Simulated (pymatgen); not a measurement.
# X-ray and neutron powder patterns of NaBH₄

NaBH₄, tetragonal, space group P4̄2₁c (No. 114), a = 4.276 Å and c = 5.799 Å (computed by DFT). The two patterns below are simulations from the same structure, for Cu Kα radiation (1.5418 Å) and neutrons of 1.622 Å (without magnetic scattering). The axis d doesn’t depend on the wavelength, so lines of the same planes stand at the same place.

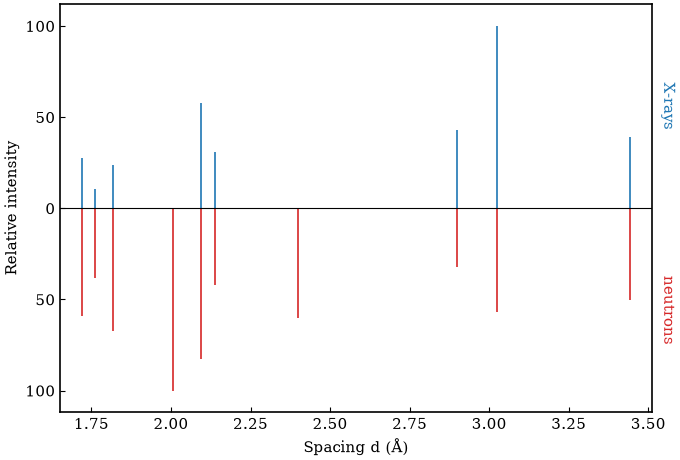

In the range that both cover, (110) (d = 3.024 Å) is the strongest line with X-rays and (201) (d = 2.006 Å) with neutrons. (211) goes from 24 % with X-rays to 67 % with neutrons. (110) goes from 100 % with X-rays to 57 % with neutrons. X-rays scatter from electrons, so Na with 11 of them outweighs H with 1, and the atoms' scattering falls off towards small d. Neutrons scatter from nuclei, without such a fall-off, and with scattering lengths that have nothing to do with the number of electrons: 3.6 fm for Na, 5.3 fm for B and −3.7 fm for H. The negative sign of H means a phase opposite to that of the other nuclei. The X-ray pattern was computed with B factors of 0.7 to 0.8 Å², the neutron pattern with the atoms at rest. Both patterns are scaled to their strongest line in the range shown; lines under about 2 % are missing. The structure is taken as given: this run doesn't tell whether it is the form that the compound takes at room conditions.

Measured cost of the runs behind these results (pymatgen, NaBH4), all on 1 thread of Arm Neoverse V2, shared host:

| run | wall time |
| --- | --- |
| X-ray powder pattern | 1.3 s |
| neutron powder pattern | 1.3 s |
